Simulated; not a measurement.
# Relaxation around an H interstitial in AlH₃

An H interstitial in AlH₃, a crystal with space group Fd3̄m: charge state +1, in a supercell of 65 atoms whose total spin moment was set to 2 μB. The atoms were relaxed with PBEsol.

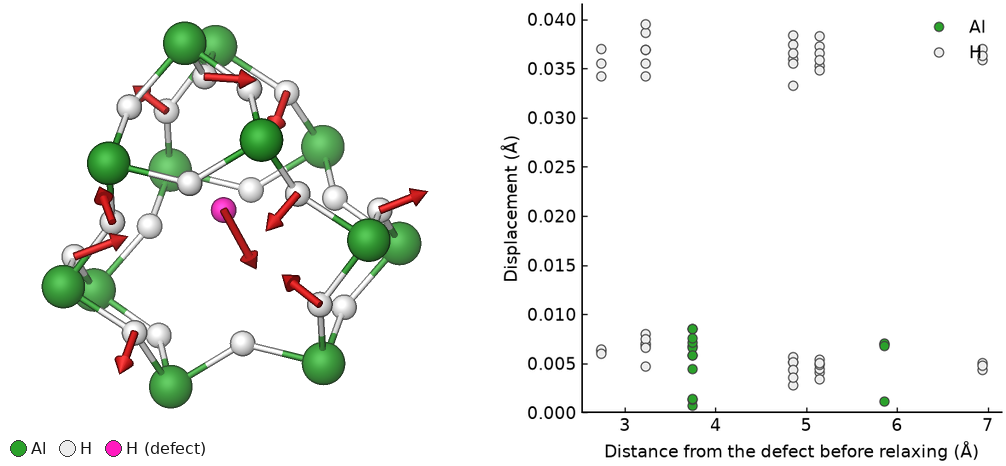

Left: the surroundings of the defect before relaxing, with arrows 30 times as long as the displacements. Right: how far each other atom moves.

The nearest neighbours of the H atom are six H. Some of them move toward it and others away: H from 2.74 Å to 2.69–2.77 Å. Most of their motion is sideways. The largest displacement of another atom is 0.04 Å; beyond 4.5 Å, half the shortest distance between a defect and its periodic image, no atom moves by more than 0.04 Å.

Run time: 28 s on 4 threads of Arm Neoverse V2, shared host (relaxation of atoms, PBEsol, spin-polarised, Al16H49, 65 atoms, charge +1, k-mesh 1×1×1, cutoff 420 eV).
